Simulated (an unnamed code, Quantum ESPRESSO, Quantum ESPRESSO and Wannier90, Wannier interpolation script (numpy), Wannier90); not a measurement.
# TiPd: intrinsic spin Hall effect

Wanted: a Wannier model of TiPd with spin–orbit coupling and its spin Hall conductivity.

Method: PBE, plane waves, spinors with spin–orbit coupling; Wannier interpolation, in Quantum ESPRESSO and Wannier90.

In doubt: a PseudoDojo file used here is known to give poor structures and forces, which bears on pressures, cells, forces and phonons.

**1. Starting point**

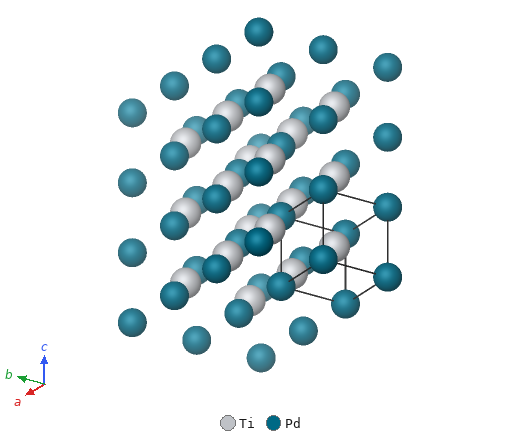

The cell as given, from a free direction (titanium light grey, palladium blue). 3×2×3 cells are drawn. Some periodic images of atoms are drawn too.

As a file:

```cif
data_structure
_symmetry_space_group_name_H-M 'P 1'
_symmetry_Int_Tables_number 1
_cell_length_a 3.1800
_cell_length_b 3.1800
_cell_length_c 3.1800
_cell_angle_alpha 90.000
_cell_angle_beta 90.000
_cell_angle_gamma 90.000
_cell_volume 32.16
loop_
_atom_site_label
_atom_site_type_symbol
_atom_site_fract_x
_atom_site_fract_y
_atom_site_fract_z
_atom_site_occupancy
Ti1 Ti 0.50000 0.50000 0.50000 1
Pd2 Pd 0.00000 0.00000 0.00000 1
```

The cell is taken from the Crystallography Open Database. 

**2. The state with spin–orbit coupling**

Without spin–orbit coupling the spin Hall conductivity of a non-magnetic crystal vanishes, so the run uses two-component states. It also sets the energy scale for the windows of the Wannier step.

scf.in

```
&control
  calculation = 'scf', prefix = 'w', outdir = './tmp', pseudo_dir = './pseudo'
/
&system
  ibrav = 0, nat = 2, ntyp = 2
  ecutwfc = 71
  occupations = 'smearing', smearing = 'fd', degauss = 0.003675
  nbnd = 55
  noncolin = .true., lspinorb = .true.
/
&electrons
  conv_thr = 1e-09, mixing_beta = 0.4, mixing_mode = 'local-TF', electron_maxstep = 100
/
CELL_PARAMETERS angstrom
 3.18000000 0.00000000 0.00000000
 0.00000000 3.18000000 0.00000000
 0.00000000 0.00000000 3.18000000
ATOMIC_SPECIES
 Ti 1.0 Ti.upf
 Pd 1.0 Pd.upf
ATOMIC_POSITIONS crystal
 Ti 0.50000000 0.50000000 0.50000000
 Pd 0.00000000 0.00000000 0.00000000
K_POINTS automatic
 9 9 9 0 0 0
```

Launch:

```console
OMP_NUM_THREADS=1 mpirun -n 2 pw.x -nk 2 -in scf.in > scf.out
```

Output:

```text
[excerpt: banner, timings and solver notes left out]
Program PWSCF v.7.5 starts
     bravais-lattice index     =            0
     lattice parameter (alat)  =       6.0093  a.u.
     unit-cell volume          =     217.0091 (a.u.)^3
     number of atoms/cell      =            2
     number of atomic types    =            2
     number of electrons       =        30.00
     number of Kohn-Sham states=           55
     kinetic-energy cutoff     =      71.0000  Ry
     charge density cutoff     =     284.0000  Ry
     scf convergence threshold =      1.0E-09
     mixing beta               =       0.4000
     number of iterations used =            8  local-TF  mixing
     Exchange-correlation= PBE
                           (   1   4   3   4   0   0   0)
     Non magnetic calculation with spin-orbit
     celldm(1)=   6.009329  celldm(2)=   0.000000  celldm(3)=   0.000000
     celldm(4)=   0.000000  celldm(5)=   0.000000  celldm(6)=   0.000000
     crystal axes: (cart. coord. in units of alat)
               a(1) = (   1.000000   0.000000   0.000000 )
               a(2) = (   0.000000   1.000000   0.000000 )
               a(3) = (   0.000000   0.000000   1.000000 )
     reciprocal axes: (cart. coord. in units 2 pi/alat)
               b(1) = (  1.000000  0.000000  0.000000 )
               b(2) = (  0.000000  1.000000  0.000000 )
               b(3) = (  0.000000  0.000000  1.000000 )
     PseudoPot. # 1 for Ti read from file:
     ./pseudo/Ti.upf
     Pseudo is Norm-conserving + core correction, Zval = 12.0
     Generated using ONCVPSP code by D. R. Hamann
     PseudoPot. # 2 for Pd read from file:
     ./pseudo/Pd.upf
     Pseudo is Norm-conserving + core correction, Zval = 18.0
     Generated using ONCVPSP code by D. R. Hamann
     atomic species   valence    mass     pseudopotential
     Ti               12.00     1.00000     Ti( 1.00)
     Pd               18.00     1.00000     Pd( 1.00)
     48 Sym. Ops., with inversion, found
   Cartesian axes
     site n.     atom                  positions (alat units)
         1        Ti     tau(   1) = (   0.5000000   0.5000000   0.5000000  )
         2        Pd     tau(   2) = (   0.0000000   0.0000000   0.0000000  )
     number of k points=    35  Fermi-Dirac smearing, width (Ry)=  0.0037
                       cart. coord. in units 2pi/alat
        k(    1) = (   0.0000000   0.0000000   0.0000000), wk =   0.0013717
        k(    2) = (   0.0000000   0.0000000   0.1111111), wk =   0.0082305
[... cut ...]
   -32.4586 -32.4586 -17.2431 -17.2431 -16.6011 -16.6011 -16.5777 -16.5777
    12.3633  12.3633  12.6916  12.6916  12.8823  12.8823  13.8268  13.8268
    13.9739  13.9739  15.1692  15.1692  16.1912  16.1912  16.6464  16.6464
    18.5494  18.5494  18.9748  18.9748  21.1683  21.1683  22.4199  22.4199
    25.0453  25.0453  25.4834  25.4834  27.0512  27.0512  27.2504  27.2504
    29.5916  29.5916  31.2125  31.2125  39.6086  39.6086  40.1164
          k = 0.3333 0.4444 0.4444 (  2210 PWs)   bands (ev):
   -68.0859 -68.0859 -40.4996 -40.4996 -36.9294 -36.9294 -32.4693 -32.4693
   -32.4613 -32.4613 -17.2520 -17.2520 -16.6107 -16.6107 -16.5869 -16.5869
    12.3589  12.3589  12.6321  12.6321  12.8092  12.8092  13.7930  13.7930
    14.7503  14.7503  15.3214  15.3214  15.9548  15.9548  16.2393  16.2393
    18.7918  18.7918  19.1861  19.1861  22.1219  22.1219  22.9286  22.9286
    24.0956  24.0956  25.3261  25.3261  26.4209  26.4209  27.8923  27.8923
    28.0316  28.0316  29.5706  29.5706  40.9251  40.9258  41.1982
          k = 0.4444 0.4444 0.4444 (  2230 PWs)   bands (ev):
   -68.0855 -68.0855 -40.4967 -40.4967 -36.9313 -36.9313 -32.4681 -32.4681
   -32.4680 -32.4680 -17.2612 -17.2612 -16.6092 -16.6092 -16.6089 -16.6089
    12.4951  12.4951  12.5525  12.5525  12.7474  12.7474  14.6760  14.6760
    14.7111  14.7111  15.1917  15.1917  15.7165  15.7165  15.7874  15.7874
    19.2032  19.2032  19.2043  19.2043  23.2671  23.2671  24.1474  24.1474
    24.5556  24.5556  24.5948  24.5948  26.2251  26.2251  26.3751  26.3751
    26.6525  26.6525  27.9614  27.9614  43.4047  43.4086  43.4260
     the Fermi energy is    17.0241 ev
!    total energy              =    -389.72277431 Ry
     estimated scf accuracy    <          8.9E-10 Ry
     smearing contrib. (-TS)   =      -0.00243000 Ry
     internal energy E=F+TS    =    -389.72034431 Ry
     The total energy is F=E-TS. E is the sum of the following terms:
     one-electron contribution =    -132.91298215 Ry
     hartree contribution      =      81.56798394 Ry
     xc contribution           =     -59.75995689 Ry
     ewald contribution        =    -278.61538920 Ry
     convergence has been achieved in  13 iterations
     XML data file, charge density, pseudopotentials, collected wavefunctions
     Called by init_run:
     Called by electrons:
     Called by c_bands:
     Called by *egterg:
     Called by h_psi:
                                        0.00s GPU  (     685 calls)
     General routines
     Parallel routines
=------------------------------------------------------------------------------=
   JOB DONE.
=------------------------------------------------------------------------------=
=------------------------------------------------------------------------------=
   JOB DONE.
=------------------------------------------------------------------------------=
```

The job ended after 86 s (2 MPI ranks of Arm Neoverse V1, shared host; 2.9 min of CPU time).

This step gave:

```yaml
fermi_energy: 17.02 eV
```

The run, held to time reversal, converged; its Fermi energy lies at 17.02 eV on this program's zero.

**3. Reference path**

A path that lies mostly off the mesh serves as the test of the interpolation.

bands.in

```
&control
  calculation = 'bands', prefix = 'w', outdir = './tmp', pseudo_dir = './pseudo', verbosity = 'low'
/
&system
  ibrav = 0, nat = 2, ntyp = 2
  ecutwfc = 71
  occupations = 'smearing', smearing = 'fd', degauss = 0.003675
  nbnd = 55
  noncolin = .true., lspinorb = .true.
/
&electrons
  conv_thr = 1e-09, mixing_beta = 0.4, mixing_mode = 'local-TF', electron_maxstep = 100, diago_full_acc = .true.
/
CELL_PARAMETERS angstrom
 3.18000000 0.00000000 0.00000000
 0.00000000 3.18000000 0.00000000
 0.00000000 0.00000000 3.18000000
ATOMIC_SPECIES
 Ti 1.0 Ti.upf
 Pd 1.0 Pd.upf
ATOMIC_POSITIONS crystal
 Ti 0.50000000 0.50000000 0.50000000
 Pd 0.00000000 0.00000000 0.00000000
K_POINTS crystal_b
6
 0.00000000 0.00000000 0.00000000 10
 0.00000000 0.50000000 0.00000000 10
 0.50000000 0.50000000 0.00000000 10
 0.00000000 0.00000000 0.00000000 10
 0.50000000 0.50000000 0.50000000 10
 0.00000000 0.50000000 0.00000000 10
```

Launch:

```console
OMP_NUM_THREADS=1 mpirun -n 2 pw.x -nk 2 -in bands.in > bands.out
```

Output:

```text
[excerpt: banner, timings and solver notes left out]
[banner, memory and clock lines left out]
     bravais-lattice index     =            0
     lattice parameter (alat)  =       6.0093  a.u.
     unit-cell volume          =     217.0091 (a.u.)^3
     number of atoms/cell      =            2
     number of atomic types    =            2
     number of electrons       =        30.00
     number of Kohn-Sham states=           55
     kinetic-energy cutoff     =      71.0000  Ry
     charge density cutoff     =     284.0000  Ry
     Exchange-correlation= PBE
[...]
Error in routine cdiaghg (210):
     S matrix not positive definite
 %%%%%%%%%%%%%%%%%%%%%%%%%%%%%%%%%%%%%%%%%%%%%%%%%%%%%%%%%%%%%%%%%%%%%%%%%%%%%%
     stopping ...
MPI_ABORT was invoked on rank 0 in communicator MPI_COMM_WORLD
  Errorcode: 210
NOTE: invoking MPI_ABORT causes Open MPI to kill all MPI processes.
You may or may not see output from other processes, depending on
exactly when Open MPI kills them.
"abort". This may have caused other processes in the application to be
terminated by signals sent by prterun (as reported here).
"abort". This may have caused other processes in the application to be
terminated by signals sent by prterun (as reported here).
```

The job ended after 27 s (2 MPI ranks).

The run ended with an error.

**4. States on the Wannier mesh**

This interface needs every point of a uniform mesh, without symmetry, and many empty states for the outer window.

nscf.in

```
&control
  calculation = 'nscf', prefix = 'w', outdir = './tmp', pseudo_dir = './pseudo', verbosity = 'low'
/
&system
  ibrav = 0, nat = 2, ntyp = 2
  ecutwfc = 71
  occupations = 'smearing', smearing = 'fd', degauss = 0.003675
  nbnd = 90
  noncolin = .true., lspinorb = .true.
  nosym = .true., noinv = .true.
/
&electrons
  conv_thr = 1e-09, mixing_beta = 0.4, mixing_mode = 'local-TF', electron_maxstep = 100, diago_full_acc = .true.
/
CELL_PARAMETERS angstrom
 3.18000000 0.00000000 0.00000000
 0.00000000 3.18000000 0.00000000
 0.00000000 0.00000000 3.18000000
ATOMIC_SPECIES
 Ti 1.0 Ti.upf
 Pd 1.0 Pd.upf
ATOMIC_POSITIONS crystal
 Ti 0.50000000 0.50000000 0.50000000
 Pd 0.00000000 0.00000000 0.00000000
K_POINTS crystal
64
 0.0000000000 0.0000000000 0.0000000000 0.01562500
 0.0000000000 0.0000000000 0.2500000000 0.01562500
 0.0000000000 0.0000000000 0.5000000000 0.01562500
 ... (the rest of the uniform mesh)
```

Launch:

```console
OMP_NUM_THREADS=1 mpirun -n 2 pw.x -nk 2 -in nscf.in > nscf.out
```

Output:

```text
[excerpt: banner, timings and solver notes left out]
[banner, memory and clock lines left out]
     bravais-lattice index     =            0
     lattice parameter (alat)  =       6.0093  a.u.
     unit-cell volume          =     217.0091 (a.u.)^3
     number of atoms/cell      =            2
     number of atomic types    =            2
     number of electrons       =        30.00
     number of Kohn-Sham states=           90
     kinetic-energy cutoff     =      71.0000  Ry
     charge density cutoff     =     284.0000  Ry
[...]
37.4825  37.4825  43.6610  43.6610  43.8305  43.8305  43.8888  43.8888
    45.2905  45.2905  45.5106  45.5106  46.2441  46.2441  48.5716  48.5716
    51.0350  51.0350  51.0810  51.0810  55.3128  55.3128  55.4091  55.4091
    57.6135  57.6135  57.6664  57.6664  58.7390  58.7390  59.8893  59.8893
    60.6159  60.6159
     the Fermi energy is    17.0823 ev
     (compare with:    17.0241 eV, computed in scf)
     XML data file, pseudopotentials, collected wavefunctions
                                        0.00s GPU  (    1198 calls)
                                        0.00s GPU  (    1198 calls)
```

Elapsed: 3 min, on 2 MPI ranks.

**5. The interface to Wannier90**

Overlaps between neighbouring points give spreads and the position operator; the spin matrices serve the spin current.

pw2wan.in

```
&inputpp
  outdir = './tmp', prefix = 'w', seedname = 'w'
  write_mmn = .true., write_amn = .true., write_spn = .true., spn_formatted = .true.
/
```

Launch:

```console
OMP_NUM_THREADS=1 mpirun -n 2 pw2wannier90.x -in pw2wan.in > pw2wannier90.out
```

Output:

```text
[excerpt: banner, timings and solver notes left out]
[banner, memory and clock lines left out]
     Reading nscf_save data
     ./tmp/w.save/
     IMPORTANT: XC functional enforced from input :
     Exchange-correlation= PBE
                           (   1   4   3   4   0   0   0)
     Any further DFT definition will be discarded
     Please, verify this is what you really want
     Reading collected, re-writing distributed wavefunctions
      Spin CASE ( non-collinear )
  Wannier mode is: standalone
  -----------------
  *** Reading nnkp
  -----------------
[...]
0.500000    0.500000    0.500000  1  1  1    1.000000
[... cut ...]
  *** Compute  A projections
  Number of local k points =       64
  AMN calculated
  ---------------
  *** Compute  M
  ---------------
  Number of local k points =       64
  MMN calculated
  ------------------
  *** Compute  Spin
  ------------------
  Number of local k points =       64
  SPIN calculated
  *** Orbital terms are not computed
  *** SHC terms are not computed
  ----------------
  *** Write bands
  ----------------
  *** Plot info is not printed
  *** Parity info is not printed
  ------------
  *** Stop pp
  ------------
     Internal routines:
     Internal routines:
```

Wall time 41 s (2 MPI ranks).

**6. Wannier90**

Wannier90 first disentangles the subspace, then fixes the gauge.

w.win

```
num_wann = 36
num_bands = 74
exclude_bands = 1-16
dis_win_max = 57.91
dis_froz_max = 20.02
dis_num_iter = 200
dis_conv_tol = 1e-7
dis_mix_ratio = 0.8
num_iter = 200
conv_tol = 1e-6
conv_window = 4
num_print_cycles = 50
guiding_centres = true
spinors = true
spn_formatted = true
write_u_matrices = true
begin projections
f=0.500000,0.500000,0.500000:s;p;d
f=0.000000,0.000000,0.000000:s;p;d
end projections
begin unit_cell_cart
ang
 3.18000000 0.00000000 0.00000000
 0.00000000 3.18000000 0.00000000
 0.00000000 0.00000000 3.18000000
end unit_cell_cart
begin atoms_frac
Ti 0.50000000 0.50000000 0.50000000
Pd 0.00000000 0.00000000 0.00000000
end atoms_frac
mp_grid = 4 4 4
begin kpoints
 0.0000000000 0.0000000000 0.0000000000
 0.0000000000 0.0000000000 0.2500000000
 0.0000000000 0.0000000000 0.5000000000
 ... (the rest of the uniform mesh)
end kpoints
```

Launch:

```console
OMP_NUM_THREADS=1 mpirun -n 2 wannier90.x w > wannier90.out
```

Output:

```text
[excerpt: banners, tables of k-points and intermediate centres left out]
                                    SYSTEM
                                    ------
                              Lattice Vectors (Ang)
                    a_1     3.180000   0.000000   0.000000
                    a_2     0.000000   3.180000   0.000000
                    a_3     0.000000   0.000000   3.180000
                   Unit Cell Volume:      32.15743  (Ang^3)
                        Reciprocal-Space Vectors (Ang^-1)
                    b_1     1.975844   0.000000   0.000000
                    b_2     0.000000   1.975844   0.000000
                    b_3     0.000000   0.000000   1.975844
 *----------------------------------------------------------------------------*
 |   Site       Fractional Coordinate          Cartesian Coordinate (Ang)     |
 +----------------------------------------------------------------------------+
 | ti   1   0.50000   0.50000   0.50000   |    1.59000   1.59000   1.59000    |
 | pd   1   0.00000   0.00000   0.00000   |    0.00000   0.00000   0.00000    |
 *----------------------------------------------------------------------------*
                                ------------
                                K-POINT GRID
                                ------------
             Grid size =  4 x  4 x  4      Total points =   64
 *---------------------------------- MAIN ------------------------------------*
 |  Number of Wannier Functions               :                36             |
 |  Number of Objective Wannier Functions     :                36             |
 |  Number of input Bloch states              :                74             |
[... cut ...]
  WF centre and spread    4  (  1.590038,  1.589913,  0.849915 )     1.02565997
  WF centre and spread    5  (  0.849909,  1.589987,  1.589964 )     1.02571644
  WF centre and spread    6  (  0.849916,  1.589676,  1.589964 )     1.02565202
  WF centre and spread    7  (  1.590017,  0.849924,  1.589907 )     1.02562499
  WF centre and spread    8  (  1.589680,  2.330092,  1.589917 )     1.02571222
  WF centre and spread    9  (  1.589962,  1.589911,  2.330084 )     1.02567112
  WF centre and spread   10  (  1.589954,  1.590086,  2.330085 )     1.02568509
  WF centre and spread   11  (  1.590000,  1.590000,  1.589995 )     0.71482754
  WF centre and spread   12  (  1.590001,  1.590000,  1.589998 )     0.71482405
  WF centre and spread   13  (  1.590000,  1.589999,  1.589998 )     0.71482517
  WF centre and spread   14  (  1.590000,  1.590002,  1.589996 )     0.71483097
  WF centre and spread   15  (  1.589978,  2.330089,  1.590090 )     1.02570082
  WF centre and spread   16  (  2.330077,  1.590325,  1.590042 )     1.02564617
  WF centre and spread   17  (  1.590000,  1.589993,  1.590000 )     0.71482676
  WF centre and spread   18  (  1.589985,  1.590001,  1.590000 )     0.71482738
  WF centre and spread   19  ( -0.000679,  0.719322, -0.000285 )     0.96855010
  WF centre and spread   20  ( -0.719314,  0.001332,  0.000553 )     0.96855140
  WF centre and spread   21  ( -0.000124,  0.000265,  0.719344 )     0.96862272
  WF centre and spread   22  ( -0.000540,  0.000272, -0.719348 )     0.96862777
  WF centre and spread   23  (  0.719353,  0.000634,  0.000105 )     0.96864431
  WF centre and spread   24  (  0.719332, -0.001120, -0.000495 )     0.96856673
  WF centre and spread   25  (  0.000585, -0.719331,  0.000242 )     0.96857095
  WF centre and spread   26  ( -0.001237, -0.719367, -0.000249 )     0.96865098
  WF centre and spread   27  (  0.000128, -0.000263, -0.719323 )     0.96859020
  WF centre and spread   28  (  0.000515, -0.000276,  0.719318 )     0.96858524
  WF centre and spread   29  ( -0.000003, -0.000001,  0.000012 )     0.66628549
  WF centre and spread   30  (  0.000016, -0.000000, -0.000041 )     0.66627722
  WF centre and spread   31  (  0.000001, -0.000005,  0.000032 )     0.66627913
  WF centre and spread   32  (  0.000000,  0.000003, -0.000017 )     0.66628452
  WF centre and spread   33  ( -0.719313, -0.000632, -0.000119 )     0.96856656
  WF centre and spread   34  (  0.001218,  0.719296,  0.000270 )     0.96857866
  WF centre and spread   35  (  0.000072, -0.000006, -0.000000 )     0.66627667
  WF centre and spread   36  (  0.000013, -0.000144,  0.000001 )     0.66628214
  Sum of centres and spreads ( 28.620004, 28.620001, 28.620000 )    32.21791068
         Spreads (Ang^2)       Omega I      =    26.656631028
        ================       Omega D      =     0.001854187
                               Omega OD     =     5.559425469
    Final Spread (Ang^2)       Omega Total  =    32.217910684
 Writing checkpoint file w.chk... done
 *---------------------------------------------------------------------------*
 |                               PLOTTING                                    |
 *---------------------------------------------------------------------------*
 *===========================================================================*
 *===========================================================================*
 All done: wannier90 exiting
```

Read from the output:

| Property | Result |
| --- | --- |
| gauge-invariant spread | 26.66 Å² |
| diagonal spread | 0.001854 Å² |
| off-diagonal spread | 5.559 Å² |
| total spread | 32.22 Å² |

(Part 1 of 2 ends here.)

[Logs and program files are shortened in this print: banners, set-up blocks, solver, clock and traceback lines can be left out without a mark of their own.]

[Logs are printed without paths, hosts, clocks, repeated set-up lines and the standing remarks that a program may print on its own settings, such as how far it seeks lower states.]

[Hosts, paths, dates, database ids (printed as entryN), source tags and the programs' standing remarks are cut or masked in the printed files.]

[Where a cell is said to come from a database of computed structures, the database is the Materials Project.]

[Lattice constants of own cells that a recipe calls measured were typed without a cited source.]
